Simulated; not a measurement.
**CuF+ (doublet): PBE, BLYP, r2SCAN, B97M-V, PBE0, B3LYP, wB97M-V, B2PLYP over vertical gaps between states, def2-QZVPP**

How well do these functionals follow the top wave-function level for CuF+ (doublet) over vertical gaps between states?

Method: def2-QZVPP, all electrons in the functionals, frozen cores in the correlation of double hybrids and RPA; program: unnamed code, Gaussian basis.

The runs, in order: PBE, BLYP, r2SCAN, B97M-V, PBE0, B3LYP, wB97M-V, B2PLYP, at charge 1, doublet; charge 1, quartet.

## (1) The geometry

The geometry is a PBE0/def2-TZVP stationary point (not a proven minimum).

2 atoms, charge 1, spin multiplicity 2.

Atoms are counted from 1 here; the program's logs count them from 0.

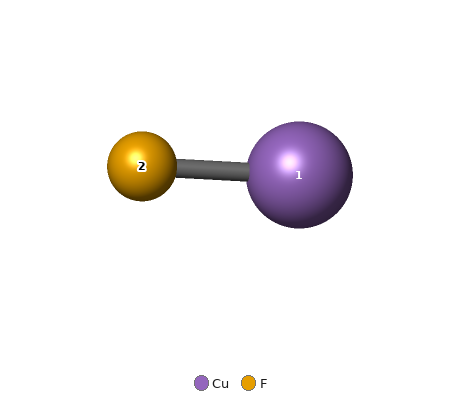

The structure; copper purple, fluorine amber; atoms are numbered from 1 in the order of the file.

No dispersion term is added; B97M-V, wB97M-V hold VV10 nonlocal correlation. B3LYP takes the VWN-RPA correlation.

The geometry shown and the zero of energy belong to the point charge 1, doublet. The yardstick, UCCSD(T), and other wave-function levels (R restricted, U unrestricted, valence and pair active spaces) come from earlier runs.

## (2) PBE, charge 1, doublet

Input file in.yaml:

```yaml
crystal:
  periodic: [false, false, false]
  atoms:
    - {symbol: Cu, position_ang: [0.000000, 0.000000, 0.000000]}
    - {symbol: F, position_ang: [0.000000, 0.000000, 1.690800]}
basis:
  gaussian: {orbitals: "def2-QZVPP.json"}
total_charge: 1
magnetization: {spin_polarized: true, initial_magnetization: 1}
hamiltonian: {xc: {name: PBE}}
output: {orbitals: {seedname: orbitals}}
```

Run with:

```console
$ dft run in.yaml --threads 2 --pin off --events-out ev --progress --plain --max-ram 16896MiB --backend cuda --devices 0, --max-vram 18GiB
```

The program printed:

```text
Functional definition: PBE
  name "PBE"
  cite "Perdew, Burke & Ernzerhof, Phys. Rev. Lett. 77, 3865 (1996) doi:10.1103/PhysRevLett.77.3865"
  parent pbe
  parameter kappa = 0.804
  parameter beta = 0.06672455060314922
  exchange = pbe_x(kappa = kappa, mu = beta*pi^2/3)
  correlation = pbe_c(beta = beta)
743 factors; their error is unknown
mean field evaluation 1: about -47323.6881 eV, gradient 1.0e2 eV
mean field evaluation 2: about -46899.4910 eV, gradient 4.1e2 eV
mean field evaluation 4: about -47328.6827 eV, gradient 6.9e1 eV
mean field evaluation 8: about -47337.5853 eV, gradient 3.1e1 eV
mean field evaluation 16: about -47340.6953 eV, gradient 2.0e-5 eV
mean field evaluation 32: about -47340.6959 eV, gradient 4.5e-1 eV
mean field evaluation 64: about -47338.8711 eV, gradient 2.4e1 eV
mean field evaluation 96: about -47340.5289 eV, gradient 8.2e0 eV
mean field -47340.69950524 eV, -1739.7386181389 hartree, gradient 1.5e-6 eV, S^2 0.751066; 13 other end points of the search recorded, 0 dependent functions left out
reference -47340.69953902 eV, -1739.7386193804 hartree; 19, 18 occupied and 138, 139 virtual orbitals, 743 factors
Total energy: -47340.69953902 eV, -1739.7386193804 hartree
```

It took 4.7 s on 1 × H100 (card shared with other runs) with 2 threads of AMD EPYC 7R13, shared host; peak host memory 0.84 GiB.

From the report: ⟨S²⟩ of the determinant 0.751 (pure doublet: 0.75).

## (3) PBE, charge 1, quartet

Edit in.yaml of step 2 so:

```diff
@@ -8,3 +8,3 @@
 total_charge: 1
-magnetization: {spin_polarized: true, initial_magnetization: 1}
+magnetization: {spin_polarized: true, initial_magnetization: 3}
 hamiltonian: {xc: {name: PBE}}
```

The command is unchanged.

The program printed, shortened:

```text
Functional definition: PBE
  name "PBE"
  cite "Perdew, Burke & Ernzerhof, Phys. Rev. Lett. 77, 3865 (1996) doi:10.1103/PhysRevLett.77.3865"
  parent pbe
[...]
743 factors; their error is unknown
[...]
mean field -47336.28627041 eV, -1739.5764347503 hartree, gradient 2.3e-6 eV, S^2 3.752576; 13 other end points of the search recorded, 0 dependent functions left out
reference -47336.28631892 eV, -1739.5764365330 hartree; 20, 17 occupied and 137, 140 virtual orbitals, 743 factors
Total energy: -47336.28631892 eV, -1739.5764365330 hartree
```

It took 3.5 s on 1 × H100 (card shared with other runs) with 2 threads of AMD EPYC 7R13, shared host; peak host memory 0.82 GiB.

From the report: ⟨S²⟩ of the determinant 3.753 (pure quartet: 3.75).

From charge 1, doublet: +101.8 kcal/mol.

## (4) BLYP, charge 1, doublet

Edit in.yaml of step 3 so:

```diff
@@ -8,4 +8,3 @@
 total_charge: 1
-magnetization: {spin_polarized: true, initial_magnetization: 3}
-hamiltonian: {xc: {name: PBE}}
-output: {orbitals: {seedname: orbitals}}
+magnetization: {spin_polarized: true, initial_magnetization: 1}
+hamiltonian: {xc: {name: BLYP}}
```

The command is unchanged.

The program printed, shortened:

```text
Functional definition: BLYP
  name "BLYP"
  cite "Becke, Phys. Rev. A 38, 3098 (1988) doi:10.1103/PhysRevA.38.3098"
  cite "Lee, Yang & Parr, Phys. Rev. B 37, 785 (1988) doi:10.1103/PhysRevB.37.785"
[...]
743 factors; their error is unknown
[...]
mean field -47352.49142975 eV, -1740.1719633719 hartree, gradient 6.0e-6 eV, S^2 0.751208; 11 other end points of the search recorded, 0 dependent functions left out
reference -47352.49166513 eV, -1740.1719720220 hartree; 19, 18 occupied and 138, 139 virtual orbitals, 743 factors
Total energy: -47352.49166513 eV, -1740.1719720220 hartree
```

It took 3.4 s on 1 × H100 (card shared with other runs) with 2 threads of AMD EPYC 7R13, shared host; peak host memory 0.84 GiB.

From the report: ⟨S²⟩ of the determinant 0.751 (pure doublet: 0.75).

## (5) BLYP, charge 1, quartet

Edit in.yaml of step 4 so:

```diff
@@ -8,3 +8,3 @@
 total_charge: 1
-magnetization: {spin_polarized: true, initial_magnetization: 1}
+magnetization: {spin_polarized: true, initial_magnetization: 3}
 hamiltonian: {xc: {name: BLYP}}
```

Same command.

The program printed, shortened:

```text
Functional definition: BLYP
  name "BLYP"
  cite "Becke, Phys. Rev. A 38, 3098 (1988) doi:10.1103/PhysRevA.38.3098"
  cite "Lee, Yang & Parr, Phys. Rev. B 37, 785 (1988) doi:10.1103/PhysRevB.37.785"
[...]
743 factors; their error is unknown
[...]
mean field -47348.12267966 eV, -1740.0114147672 hartree, gradient 5.4e-6 eV, S^2 3.752718; 14 other end points of the search recorded, 0 dependent functions left out
reference -47348.12293795 eV, -1740.0114242592 hartree; 20, 17 occupied and 137, 140 virtual orbitals, 743 factors
Total energy: -47348.12293795 eV, -1740.0114242592 hartree
```

Wall time 4.5 s (1 × H100 (card shared with other runs) with 2 threads of AMD EPYC 7R13, shared host); peak host memory 0.82 GiB.

From the report: ⟨S²⟩ of the determinant 3.753 (pure quartet: 3.75).

From charge 1, doublet: +100.7 kcal/mol.

## (6) r2SCAN, charge 1, doublet

Edit in.yaml of step 5 so:

```diff
@@ -8,3 +8,3 @@
 total_charge: 1
-magnetization: {spin_polarized: true, initial_magnetization: 3}
-hamiltonian: {xc: {name: BLYP}}
+magnetization: {spin_polarized: true, initial_magnetization: 1}
+hamiltonian: {xc: {name: r2SCAN}}
```

The command is unchanged.

The program printed, shortened:

```text
Functional definition: r2SCAN
  name "r2SCAN"
  cite "Furness, Kaplan, Ning, Perdew & Sun, J. Phys. Chem. Lett. 11, 8208 (2020) doi:10.1021/acs.jpclett.0c02405"
  cite "Furness, Kaplan, Ning, Perdew & Sun, J. Phys. Chem. Lett. 11, 9248 (2020) doi:10.1021/acs.jpclett.0c03077"
  parent r2scan
[...]
743 factors; their error is unknown
[...]
mean field -47348.43867673 eV, -1740.0230274453 hartree, gradient 6.8e-6 eV, S^2 0.751937; 4 other end points of the search recorded, 0 dependent functions left out
reference -47348.43868846 eV, -1740.0230278765 hartree; 19, 18 occupied and 138, 139 virtual orbitals, 743 factors
Total energy: -47348.43868846 eV, -1740.0230278765 hartree
```

It took 3 s on 1 × H100 (card shared with other runs) with 2 threads of AMD EPYC 7R13, shared host; peak host memory 0.87 GiB.

From the report: ⟨S²⟩ of the determinant 0.752 (pure doublet: 0.75).

## (7) r2SCAN, charge 1, quartet

Edit in.yaml of step 6 so:

```diff
@@ -8,3 +8,3 @@
 total_charge: 1
-magnetization: {spin_polarized: true, initial_magnetization: 1}
+magnetization: {spin_polarized: true, initial_magnetization: 3}
 hamiltonian: {xc: {name: r2SCAN}}
```

The command is unchanged.

The program printed, shortened:

```text
Functional definition: r2SCAN
  name "r2SCAN"
  cite "Furness, Kaplan, Ning, Perdew & Sun, J. Phys. Chem. Lett. 11, 8208 (2020) doi:10.1021/acs.jpclett.0c02405"
  cite "Furness, Kaplan, Ning, Perdew & Sun, J. Phys. Chem. Lett. 11, 9248 (2020) doi:10.1021/acs.jpclett.0c03077"
  parent r2scan
[...]
743 factors; their error is unknown
[...]
mean field -47344.08166053 eV, -1739.8629100533 hartree, gradient 7.8e-6 eV, S^2 3.756009; 16 other end points of the search recorded, 0 dependent functions left out
reference -47344.08167808 eV, -1739.8629106983 hartree; 20, 17 occupied and 137, 140 virtual orbitals, 743 factors
Total energy: -47344.08167808 eV, -1739.8629106983 hartree
```

Run time: 7.5 s. Hardware: 1 × H100 (card shared with other runs) with 2 threads of AMD EPYC 7R13, shared host; peak host memory 0.87 GiB.

From the report: ⟨S²⟩ of the determinant 3.756 (pure quartet: 3.75).

From charge 1, doublet: +100.5 kcal/mol.

## (8) B97M-V, charge 1, doublet

Edit in.yaml of step 7 so:

```diff
@@ -8,3 +8,3 @@
 total_charge: 1
-magnetization: {spin_polarized: true, initial_magnetization: 3}
-hamiltonian: {xc: {name: r2SCAN}}
+magnetization: {spin_polarized: true, initial_magnetization: 1}
+hamiltonian: {xc: {name: B97M-V}}
```

Launched as before.

The program printed, shortened:

```text
Functional definition: B97M-V
  name "B97M-V"
  cite "Mardirossian & Head-Gordon, J. Chem. Phys. 142, 074111 (2015) doi:10.1063/1.4907719"
  cite "Becke, J. Chem. Phys. 107, 8554 (1997) doi:10.1063/1.475007"
  cite "Vydrov & Van Voorhis, J. Chem. Phys. 133, 244103 (2010) doi:10.1063/1.3521275"
  # Of w^i u^j: cxij and so on, Table III.
[...]
  gx(w, u) = cx00 + cx01*u + cx02*u^2 + (cx10 + cx11*u)*w
  gss(w, u) = css00 + css02*u^2 + css10*w + (css32*w^3 + css42*w^4)*u^2
  gos(w, u) = cos00 + cos01*u + cos03*u^3 + cos10*w + cos32*w^3*u^2
[...]
      + integral(e_c_pw_mod_opposite_spin*gos(b97_w_opposite, b97_u_opposite)) + vv10(b, c)
743 factors; their error is unknown
[...]
mean field -47339.57638722 eV, -1739.6973443131 hartree, gradient 1.9e-6 eV, S^2 0.751606; 4 other end points of the search recorded, 0 dependent functions left out
reference -47339.57643539 eV, -1739.6973460832 hartree; 19, 18 occupied and 138, 139 virtual orbitals, 743 factors
Total energy: -47339.57643539 eV, -1739.6973460832 hartree
```

Run time: 4.1 s. Hardware: 1 × H100 (card shared with other runs) with 2 threads of AMD EPYC 7R13, shared host; peak host memory 0.93 GiB.

From the report: ⟨S²⟩ of the determinant 0.752 (pure doublet: 0.75).

## (9) B97M-V, charge 1, quartet

Edit in.yaml of step 8 so:

```diff
@@ -8,3 +8,3 @@
 total_charge: 1
-magnetization: {spin_polarized: true, initial_magnetization: 1}
+magnetization: {spin_polarized: true, initial_magnetization: 3}
 hamiltonian: {xc: {name: B97M-V}}
```

Launched as before.

The program printed, shortened:

```text
Functional definition: B97M-V
  name "B97M-V"
  cite "Mardirossian & Head-Gordon, J. Chem. Phys. 142, 074111 (2015) doi:10.1063/1.4907719"
  cite "Becke, J. Chem. Phys. 107, 8554 (1997) doi:10.1063/1.475007"
  cite "Vydrov & Van Voorhis, J. Chem. Phys. 133, 244103 (2010) doi:10.1063/1.3521275"
  # Of w^i u^j: cxij and so on, Table III.
[...]
  gx(w, u) = cx00 + cx01*u + cx02*u^2 + (cx10 + cx11*u)*w
  gss(w, u) = css00 + css02*u^2 + css10*w + (css32*w^3 + css42*w^4)*u^2
  gos(w, u) = cos00 + cos01*u + cos03*u^3 + cos10*w + cos32*w^3*u^2
[...]
      + integral(e_c_pw_mod_opposite_spin*gos(b97_w_opposite, b97_u_opposite)) + vv10(b, c)
743 factors; their error is unknown
[...]
mean field -47335.14367170 eV, -1739.5344450222 hartree, gradient 5.9e-6 eV, S^2 3.755487; 10 other end points of the search recorded, 0 dependent functions left out
reference -47335.14373989 eV, -1739.5344475283 hartree; 20, 17 occupied and 137, 140 virtual orbitals, 743 factors
Total energy: -47335.14373989 eV, -1739.5344475283 hartree
```

Run time: 8 s. Hardware: 1 × H100 (card shared with other runs) with 2 threads of AMD EPYC 7R13, shared host; peak host memory 0.93 GiB.

From the report: ⟨S²⟩ of the determinant 3.755 (pure quartet: 3.75).

From charge 1, doublet: +102.2 kcal/mol.

## (10) PBE0, charge 1, doublet

Edit in.yaml of step 9 so:

```diff
@@ -8,3 +8,4 @@
 total_charge: 1
-magnetization: {spin_polarized: true, initial_magnetization: 3}
-hamiltonian: {xc: {name: B97M-V}}
+magnetization: {spin_polarized: true, initial_magnetization: 1}
+hamiltonian: {xc: {name: PBE0}}
+output: {orbitals: {seedname: orbitals}}
```

Launched as before.

The program printed:

```text
Functional definition: PBE0
  name "PBE0"
  cite "Adamo & Barone, J. Chem. Phys. 110, 6158 (1999) doi:10.1063/1.478522"
  cite "Perdew, Burke & Ernzerhof, Phys. Rev. Lett. 77, 3865 (1996) doi:10.1103/PhysRevLett.77.3865"
  parent pbe
  parameter a = 0.25
  parameter kappa = 0.804
  parameter beta = 0.06672455060314922
  exchange = (1 - a)*pbe_x(kappa = kappa, mu = beta*pi^2/3) + a*exact_x
  correlation = pbe_c(beta = beta)
837 factors; their error is unknown
mean field evaluation 1: about -47326.1019 eV, gradient 9.4e1 eV
mean field evaluation 2: about -47159.4035 eV, gradient 3.1e2 eV
mean field evaluation 4: about -47337.5342 eV, gradient 3.6e1 eV
mean field evaluation 8: about -47340.5082 eV, gradient 4.5e-1 eV
mean field evaluation 16: about -47340.6922 eV, gradient 2.9e-4 eV
mean field evaluation 32: about -47339.5779 eV, gradient 1.5e1 eV
mean field -47340.69219742 eV, -1739.7383495817 hartree, gradient 1.1e-5 eV, S^2 0.752727; 2 other end points of the search recorded, 0 dependent functions left out
reference -47340.69222104 eV, -1739.7383504495 hartree; 19, 18 occupied and 138, 139 virtual orbitals, 837 factors
Total energy: -47340.69222104 eV, -1739.7383504495 hartree
```

It took 2.2 s on 1 × H100 (card shared with other runs) with 2 threads of AMD EPYC 7R13, shared host; peak host memory 0.84 GiB.

From the report: ⟨S²⟩ of the determinant 0.753 (pure doublet: 0.75).

[end of part 1 of 2]
